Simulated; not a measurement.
# GaN (F-43m): the host for defect calculations

Aim: the runs on the perfect crystal GaN (F-43m) that a defect calculation needs first.

Program: an electronic-structure code. Level of theory: plane-wave PAW DFT, r2SCAN; relaxation of the host's cell and atoms, in the first sound run; inputs show where later runs differ. Results are calculated unless marked as measured.

### 1. The structure

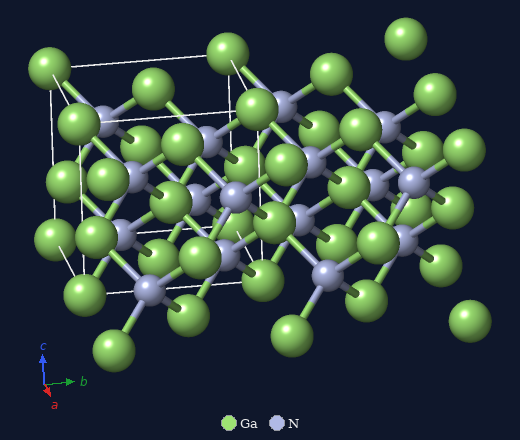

The cell as given, slightly off an axis (gallium green, nitrogen light blue). 2×2×1 cells are drawn. This picture shows the conventional cell, with its axes. Bonds to atoms that aren't drawn are left out. Some periodic images of atoms are drawn too.

### 2. Host cell relaxation

Cell and atoms are relaxed together, until forces and stress fall under their thresholds.

cell/input.yaml

```yaml
crystal:
  lattice:
    - [0.0, 2.2490604, 2.2490604]
    - [2.2490604, 0.0, 2.2490604]
    - [2.2490604, 2.2490604, 0.0]
  atoms:
    - { symbol: Ga, position: [0.0, 0.0, 0.0] }
    - { symbol: "N", position: [0.25, 0.25, 0.25] }
basis:
  ecutwfc: 500
  xc_grid: 2
hamiltonian:
  xc: r2scan
kpoints:
  mp_grid: { grid: [11, 11, 11] }
scf:
  occupations: { method: fixed }
  max_iter: 100
relax:
  f_tol: 0.005
  max_steps: 60
  cell: {}
output:
  forces: true
  stress: true
checkpoint:
  write: "../cell.run"
  compress: false
  write_wavefunctions: false
  write_every: 100000
```

Run with:

```sh
$ dft run input.yaml --threads 4 --pin off --max-ram 7536MiB --backend cpu --events-out ev --progress --plain --runs-dir out
```

Numbers of over 12 decimals in the logs are rounded to 6 here.

The log of the run:

```text
[... repeated set-up lines and file paths are left out, and long positions are rounded to six places ...]
Engine: dft, aarch64-unknown-linux-gnu
Pseudopotentials: kind: paw
Pseudopotential: Ga, paw, valence charge 13, recommended cutoff 500 eV (meta_gga), Ga.paw
Pseudopotential: N, paw, valence charge 5, recommended cutoff 500 eV (meta_gga), N.paw
Functional definition: r2SCAN
  parameter k0 = 0.174
  parameter k1 = 0.065
  parameter a1 = 4.9479
  exchange = r2scan_x(k0 = k0, k1 = k1, a1 = a1)
  correlation = r2scan_c
Crystal: 2 atoms, lattice volume = 22.753 Å³
Basis set: ecut = 500 eV, 561 PW (Γ), exchange–correlation on 48×48×48 points (8 copies of the dense FFT grid, shifted against one another)
Bands: 13, of which v1, the nominal top of the filled ones, is band 9 counted from 1 (8 counted from 0)
Symmetry: 24 space group operations
Space group: F-43m (ITA 216), of the structure as read, at distance tolerance 2.8e-5 Å
k-points: 56 of 1331 (time reversal used)
Non-local potential: Ga, projectors of the file, l = 0: 2, l = 1: 2, l = 2: 3, l = 3: 1
Non-local potential: N, projectors of the file, l = 0: 2, l = 1: 2, l = 2: 1
PAW form: soft (Blöchl's): semilocal exchange-correlation on the pseudo side does not see the compensation charge
PAW frozen core: Ga, regenerated for the run's functional (the file was generated under x = pbe(κ = 0.804, μ = 0.219515), c = pbe(β = 0.066725))
PAW frozen core: N, regenerated for the run's functional (the file was generated under x = pbe(κ = 0.804, μ = 0.219515), c = pbe(β = 0.066725))
PAW one-centre angular grid: Ga, 590 points (default); XC on 160 Gauss nodes
PAW one-centre angular grid: N, 302 points (default); XC on 160 Gauss nodes
Initial density: superposition of atomic densities (neutral atoms: chi_scale 0, normalization atom), corrected by the library's trained network
Initial wavefunctions: pseudopotential atomic-orbital guess
Functional: x = r2scan, c = r2scan; τ floored in thin density (d = 2e-4 eV/Å³)
SCF iter   1: F=—  HF=-4176.341543 eV  |F-HF|=—  |Δ(HF+E_count)|=         —  Δρ=1.24e-2  dr2=1.34e-2  dr2_τ=9.52e-2  ethr=1.77e-3  ⟨swp⟩=4.3  Hψ=3354  notcnv=0  defer=64
preconditioner: auto → none  [insulator: Δε(μ)=2.134 eV  Ē_g=19.926 eV  n_scr=8 (ndim 8)  ℏωp=33.0 eV  f_vac=0.001  ε∞_Penn≈3.7]
SCF iter   2: F=—  HF=-4176.373127 eV  |F-HF|=—  |Δ(HF+E_count)|=   3.16e-2  Δρ=4.55e-3  dr2=2.94e-3  dr2_τ=1.07e-4  ethr=7.44e-5  ⟨swp⟩=2.1  Hψ=1802  notcnv=0  defer=110
SCF iter   3: F=—  HF=-4176.373206 eV  |F-HF|=—  |Δ(HF+E_count)|=   7.91e-5  Δρ=3.16e-3  dr2=7.38e-4  dr2_τ=6.23e-5  ethr=1.64e-5  ⟨swp⟩=2.1  Hψ=1295  notcnv=0  defer=110
SCF iter   4: F=—  HF=-4176.373303 eV  |F-HF|=—  |Δ(HF+E_count)|=   9.68e-5  Δρ=7.54e-4  dr2=9.99e-5  dr2_τ=3.08e-5  ethr=4.10e-6  ⟨swp⟩=3.0  Hψ=1347  notcnv=0  defer=110
SCF iter   5: F=—  HF=-4176.373293 eV  |F-HF|=—  |Δ(HF+E_count)|=   1.03e-5  Δρ=1.43e-4  dr2=4.48e-6  dr2_τ=2.48e-7  ethr=5.55e-7  ⟨swp⟩=2.2  Hψ=994  notcnv=0  defer=13
SCF iter   6: F=—  HF=-4176.373292 eV  |F-HF|=—  |Δ(HF+E_count)|=   7.52e-7  Δρ=9.88e-5  dr2=2.15e-6  dr2_τ=1.20e-7  ethr=2.49e-8  ⟨swp⟩=2.0  Hψ=1083  notcnv=0
SCF iter   7: F=—  HF=-4176.373292 eV  |F-HF|=—  |Δ(HF+E_count)|=   2.92e-7  Δρ=4.76e-5  dr2=5.03e-7  dr2_τ=5.28e-9  ethr=1.19e-8  ⟨swp⟩=1.0  Hψ=728  notcnv=0  defer=2
SCF iter   8: F=-4176.373291 eV  HF=-4176.373291 eV  |F-HF|=1.43e-8  |Δ(HF+E_count)|=   9.16e-8  Δρ=9.88e-6  dr2=2.28e-8  dr2_τ=1.80e-10  ethr=5.56e-10  ⟨swp⟩=2.9  Hψ=2543  notcnv=0
SCF 1 converged in 8 iterations: F = -4176.373291 eV  dr2 = 2.28e-8
  greatest PAW one-centre occupation: 0.995 electrons in one spin orbital (limit 2), on the Ga atom at site 0 (counted from 0), in its partial waves of l = 2
relax step   1: F+E_penalty+E_count = -4176.37329143 eV  Δ(F+E_penalty+E_count) = +0.000e0 eV  max|allowed force component| = 1.758e-16 eV/Å  Δτ_max = 0.0000 Å  P = -0.031 GPa  Ω = 22.753 Å³  (8 SCF iters, dr2 threshold 1.00e-7 eV, accepted)
Initial density: handed on by an earlier stage of this run
Initial wavefunctions: pseudopotential atomic-orbital guess (no wavefunctions were taken with the density)
iter 1 solved again at ethr=1.88e-8 eV; its pass at ethr=3.10e-3 eV (dr2=3.39e-6 eV) is discarded
SCF iter   1: F=—  HF=-4176.373288 eV  |F-HF|=—  |Δ(HF+E_count)|=         —  Δρ=9.90e-6  dr2=2.30e-8  dr2_τ=1.84e-10  ethr=1.88e-8  ⟨swp⟩=3.0  Hψ=5530  notcnv=0  defer=40
SCF iter   2: F=—  HF=-4176.373291 eV  |F-HF|=—  |Δ(HF+E_count)|=   3.67e-6  Δρ=5.16e-6  dr2=3.24e-9  dr2_τ=1.12e-9  ethr=1.28e-10  ⟨swp⟩=2.1  Hψ=946  notcnv=0  defer=21
SCF iter   3: F=—  HF=-4176.373291 eV  |F-HF|=—  |Δ(HF+E_count)|=  6.53e-10  Δρ=1.92e-6  dr2=3.46e-10  dr2_τ=2.13e-11  ethr=1.80e-11  ⟨swp⟩=2.8  Hψ=1173  notcnv=0  defer=21
SCF iter   4: F=—  HF=-4176.373291 eV  |F-HF|=—  |Δ(HF+E_count)|=  1.28e-10  Δρ=6.00e-7  dr2=3.09e-11  dr2_τ=5.30e-13  ethr=1.92e-12  ⟨swp⟩=3.0  Hψ=1358  notcnv=0  defer=21
SCF iter   5: F=-4176.373291 eV  HF=-4176.373291 eV  |F-HF|=0.00e0  |Δ(HF+E_count)|=  9.09e-12  Δρ=6.19e-8  dr2=6.17e-13  dr2_τ=4.67e-14  ethr=1.00e-12  ⟨swp⟩=5.0  Hψ=2899  notcnv=0
SCF 2 converged in 5 iterations: F = -4176.373291 eV  dr2 = 6.17e-13
relax step   2: F+E_penalty+E_count = -4176.37329144 eV  Δ(F+E_penalty+E_count) = -1.013e-8 eV  max|allowed force component| = 1.758e-16 eV/Å  Δτ_max = 0.0000 Å  P = -0.031 GPa  Ω = 22.753 Å³  stress off target by 3.07e-2 GPa  SCF on the basis re-selected at this cell (its energy is not comparable with the rows above)  (5 SCF iters)
basis re-selected at this cell: Δ(F+E_penalty+E_count) = -1.013e-8 eV, ΔP = +0.001 GPa vs the last step (what re-selecting the basis moved, of the pressure what is left beyond the Pulay correction that the steps carried, after the strain that the cell walked [...]
SCF converged after 5 iterations
Free energy (F): -4176.373291 eV
Harris-Foulkes:  -4176.373291 eV  (|F-HF|=0.00e0)
Internal energy: -4176.373291 eV  (E = F + TS)
E sigma→0 (E₀):  -4176.373291 eV
Fermi energy:    9.464086 eV
--- Per-component energies (eV) ---
  E_band       = -15.068624
  E_kinetic    = 247.074570
  E_local      = -1948.599049  (includes V_loc(G=0)·N_el)
  E_nonlocal   = 476.370236
  E_hartree    = 899.017667
  E_xc         = -121.772225
  E_vxc        = -143.639901  (∫ρ·V_xc dr)
  E_paw        = -2137.212888  (= ΣΔE_a)
  E_vpaw       = -452.161330  (= ΣTr[D̂ρ^β])
  E_aug_tail   = -0.000022  (compensation charges beyond the density's cutoff)
  E_vtau       = 7.851553  (kinetic-family band-sum trace: ∫τ·v_τ [+ j·A + Jᵃ·Aᵃ] dr)
  E_ewald      = -1590.568947
  E_core_change = -0.682634  (= ΣΔE_core)
  E_smearing   = -0.000000  (= −TS)
  E_closure    = 0.000000  (closes the sum)
  Σ components = -4176.373291   (vs F -4176.373291, Δ=0.00e0)
--- Forces (eV/Å), atoms counted from 1 ---
  atom   1  Ga     0.00000000    -0.00000000     0.00000000
  atom   2  N     -0.00000000     0.00000000    -0.00000000
  max |Σ_I F_I| component: 1.85e-17 eV/Å
--- Stress (GPa, compression-positive) ---
       -0.030650       0.000000      -0.000000
        0.000000      -0.030650       0.000000
       -0.000000       0.000000      -0.030650
  P = ⅓ Tr σ = -0.0307 GPa (-0.307 kbar)
--- Relaxed structure (1 steps of the walk, 1 accepted, 1 SCFs on fresh bases) ---
  F+E_penalty+E_count = -4176.37329144 eV   max|allowed force component| = 1.758e-16 eV/Å   (the final SCF, on the basis selected at the relaxed cell)
  cell:  # Å, volume = 22.7527 Å³
    - [0.0, 2.2490604, 2.2490604]
    - [2.2490604, 0.0, 2.2490604]
    - [2.2490604, 2.2490604, 0.0]
  atoms:
    - { symbol: Ga, position: [0.0, 0.0, 0.0] }
    - { symbol: N, position: [0.25, 0.25, 0.25] }
```

The job ended after 1.9 s (4 threads of Arm Neoverse V1, shared host; peak memory 0.33 GiB).

Little changed from the start: no atom moved by 0.005 Å and no cell edge by 0.1 %.

This step gave:

```yaml
pressure: -0.03065 GPa
```

### 3. Dielectric tensors of the host

The response to a uniform electric field gives the electronic dielectric tensor.

This step: plane-wave PAW DFPT, PBEsol; dielectric tensors, Born charges and zone-centre modes of the host.

eps/input.yaml

```yaml
crystal:
  lattice:
    - [0.0, 2.2490604, 2.2490604]
    - [2.2490604, 0.0, 2.2490604]
    - [2.2490604, 2.2490604, 0.0]
  atoms:
    - { symbol: Ga, position: [0.0, 0.0, 0.0] }
    - { symbol: "N", position: [0.25, 0.25, 0.25] }
basis:
  ecutwfc: 420
hamiltonian:
  xc: pbesol
kpoints:
  mp_grid: { grid: [9, 9, 9] }
scf:
  occupations: { method: fixed }
  max_iter: 100
phonons:
  method: dfpt
  dielectric: true
  rigid_motions: translations
```

The log of the run:

```text
[...]
Crystal: 2 atoms, lattice volume = 22.753 Å³
Basis set: ecut = 420 eV, 459 PW (Γ), exchange–correlation on 48×48×48 points (8 copies of the dense FFT grid, shifted against one another)
Bands: 13, of which v1, the nominal top of the filled ones, is band 9 counted from 1 (8 counted from 0)
Symmetry: 24 space group operations
k-points: 125 of 729 (irreducible under 4 space group operations, time reversal used)
[...]
SCF iter   1: F=—  HF=-4122.844451 eV  |F-HF|=—  |Δ(HF+E_count)|=         —  Δρ=1.22e-2  dr2=3.32e-2  ethr=1.77e-3  ⟨swp⟩=4.2  Hψ=7461  notcnv=0  defer=195
[...]
SCF iter   7: F=-4122.834998 eV  HF=-4122.834998 eV  |F-HF|=1.82e-12  |Δ(HF+E_count)|=  1.93e-10  Δρ=6.19e-7  dr2=3.20e-11  ethr=1.00e-12  ⟨swp⟩=6.8  Hψ=8743  notcnv=0
SCF 1 converged in 7 iterations: F = -4122.834998 eV  dr2 = 3.20e-11
[...]
NSCF: frozen V_eff on 6 k-points
DFPT response loops at Γ: preconditioner auto → none (the input reference at scf.mixing.eps_inf says where Resta's filter doesn't serve); β = 0.50; Broyden in place of MSR1
── the response to a field inside a basis, on 10×10×10 k-points: an SCF that follows is theirs, and a resumed run solves both again ──
Bands: 10, of which v1, the nominal top of the filled ones, is band 9 counted from 1 (8 counted from 0)
k-points: 110 of 1000 (irreducible under 6 space group operations, time reversal used)
[...]
Eigensolver: Dense (110 Hₖ)
SCF iter   1: F=—  HF=-4122.838085 eV  |F-HF|=—  |Δ(HF+E_count)|=         —  Δρ=5.90e-4  dr2=1.49e-5  ethr=1.00e-1
[...]
SCF iter   4: F=-4122.838093 eV  HF=-4122.838093 eV  |F-HF|=8.79e-9  |Δ(HF+E_count)|=   1.48e-6  Δρ=1.77e-5  dr2=3.29e-8  ethr=1.82e-8
SCF 1 converged in 4 iterations: F = -4122.838093 eV  dr2 = 3.29e-8
[...]
WARN: field response: ε∞ stands inside a basis, on 10×10×10 points; [...]
SCF converged after 7 iterations
Free energy (F): -4122.834998 eV
[...]
Internal energy: -4122.834998 eV  (E = F + TS)
E sigma→0 (E₀):  -4122.834998 eV
Fermi energy:    9.599974 eV
[...]
--- Band table (eV; the first three rows and the last of 125) ---
[...]
[... further k-points left out ...]
--- Phonons (Γ-DFPT): 2 representative perturbations + reference, on 125 of 729 k-points (Σ response iterations 6) ---
  k mesh reduced under 4 symmetry operations, with k and −k counted as one. Each operation leaves every solved perturbation unchanged. A smaller set is not considered because the run solves the response to a homogeneous field
  ASR residual: 2.009e-4 → 0.000e0 eV/Å²; symmetrization residual: 7.423e-7 eV/Å²
  ASR residual per site (eV/Å²): 3.24e-5 2.01e-4
  Γ frequencies (cm⁻¹): 0.00 0.00 0.00 536.77 536.77 536.77
  ε∞ (high-frequency dielectric tensor):
        6.009700     0.000000     0.000000
        0.000000     6.009700     0.000000
        0.000000     0.000000     6.009700
  ε⁰ (static dielectric tensor: ions relaxed, cell fixed):
       10.557690    -0.000000     0.000000
       -0.000000    10.557690     0.000000
        0.000000     0.000000    10.557690
  ε⁰ − ε∞ (ionic part):
        4.547991    -0.000000     0.000000
       -0.000000     4.547991     0.000000
        0.000000     0.000000     4.547991
  softest optical mode at Γ: 536.77 cm⁻¹; the repairs (sum rule, projections) moved no ω² at Γ by more than (2.00 cm⁻¹)²
  Born effective charges Z* (e; rows j = field, columns β = displacement):
    site 0:
         2.65844   -0.00000    0.00000
        -0.00000    2.65844    0.00000
         0.00000    0.00000    2.65844
    site 1:
        -2.65844    0.00000   -0.00000
         0.00000   -2.65844   -0.00000
        -0.00000   -0.00000   -2.65844
  Z* charge neutrality: 5.687e-4 e pre-enforcement
  solved inside a basis spanned on kpoints, on 10×10×10 k-points, its susceptibility summed on 14×14×14: ε∞ is read to err by 1.8e-2, Z* by 1.4e-2 e (field_mesh: kpoints solves on kpoints); Z* is corrected for what the basis lacks
  optical modes at Γ without the LO–TO term, one row a degenerate level:
      ω (cm⁻¹)  modes    IR ((D/Å)²/amu)
        536.77      3            41.9371
  optical modes at Γ + LO–TO along q̂ = [1.0000, 0.0000, 0.0000]:
      ω (cm⁻¹)  modes    IR ((D/Å)²/amu)
        536.77      2            27.9581
        711.46      1            13.9790
  optical modes at Γ + LO–TO along q̂ = [0.0000, 1.0000, 0.0000]:
      ω (cm⁻¹)  modes    IR ((D/Å)²/amu)
        536.77      2            27.9581
        711.46      1            13.9790
  optical modes at Γ + LO–TO along q̂ = [0.0000, 0.0000, 1.0000]:
      ω (cm⁻¹)  modes    IR ((D/Å)²/amu)
        536.77      2            27.9581
        711.46      1            13.9790
```

Run time: 13 s. Hardware: 4 threads; peak memory 0.49 GiB; 46 s of CPU time.

Electronic dielectric tensor:

```
6.01 0.00 0.00
0.00 6.01 0.00
0.00 0.00 6.01
```

Static dielectric tensor:

```
10.56  0.00  0.00
 0.00 10.56  0.00
 0.00  0.00 10.56
```

The electronic dielectric tensor is isotropic, 6.01. The static dielectric tensor is isotropic, 10.56.

### 4. Primitive cell on a dense mesh

A dense mesh gives the host's converged energy, against which the supercell's sampling is tested.

This step: plane-wave PAW DFT, r2SCAN; single point of the host's primitive cell on a dense mesh.

dense/input.yaml

```yaml
crystal:
  lattice:
    - [0.0, 2.2490604, 2.2490604]
    - [2.2490604, 0.0, 2.2490604]
    - [2.2490604, 2.2490604, 0.0]
  atoms:
    - { symbol: Ga, position: [0.0, 0.0, 0.0] }
    - { symbol: "N", position: [0.25, 0.25, 0.25] }
basis:
  ecutwfc: 500
  xc_grid: 2
hamiltonian:
  xc: r2scan
kpoints:
  mp_grid: { grid: [11, 11, 11] }
scf:
  occupations: { method: fermi_dirac, width: 0.01 }
  max_iter: 80
```

The log of the run:

```text
[...]
Crystal: 2 atoms, lattice volume = 22.753 Å³
Basis set: ecut = 500 eV, 561 PW (Γ), exchange–correlation on 48×48×48 points (8 copies of the dense FFT grid, shifted against one another)
Bands: 13, of which v1, the nominal top of the filled ones, is band 9 counted from 1 (8 counted from 0)
Symmetry: 24 space group operations
[...]
k-points: 56 of 1331 (time reversal used)
[...]
SCF iter   1: F=—  HF=-4176.341543 eV  |F-HF|=—  |Δ(HF+E_count)|=         —  Δρ=1.24e-2  dr2=1.34e-2  dr2_τ=9.52e-2  ethr=1.77e-3  ⟨swp⟩=4.9  Hψ=3878  notcnv=0
[...]
SCF iter   8: F=-4176.373291 eV  HF=-4176.373291 eV  |F-HF|=1.44e-8  |Δ(HF+E_count)|=   9.16e-8  Δρ=9.95e-6  dr2=2.30e-8  dr2_τ=1.84e-10  ethr=5.56e-10  ⟨swp⟩=1.2  Hψ=1816  notcnv=0
SCF 1 converged in 8 iterations: F = -4176.373291 eV  dr2 = 2.30e-8
[...]
SCF converged after 8 iterations
Free energy (F): -4176.373291 eV
[...]
Internal energy: -4176.373291 eV  (E = F + TS)
E sigma→0 (E₀):  -4176.373291 eV
Fermi energy:    10.553202 eV
[...]
```

The job ended after 0.98 s (4 threads; peak memory 0.29 GiB; 3.3 s of CPU time).

(Part 1 of 2 ends here.)

[Logs are printed without paths, hosts, clocks, repeated set-up lines and the standing remarks that a program may print on its own settings, such as how far it seeks lower states.]

[Hosts, paths, dates, database ids (printed as entryN), source tags and the programs' standing remarks are cut or masked in the printed files.]

[Runs of the host that timed out are not shown.]

[For some hosts the program warned that the k-mesh of the response run may be too coarse for force constants and the static dielectric constant; such warnings are not always shown.]
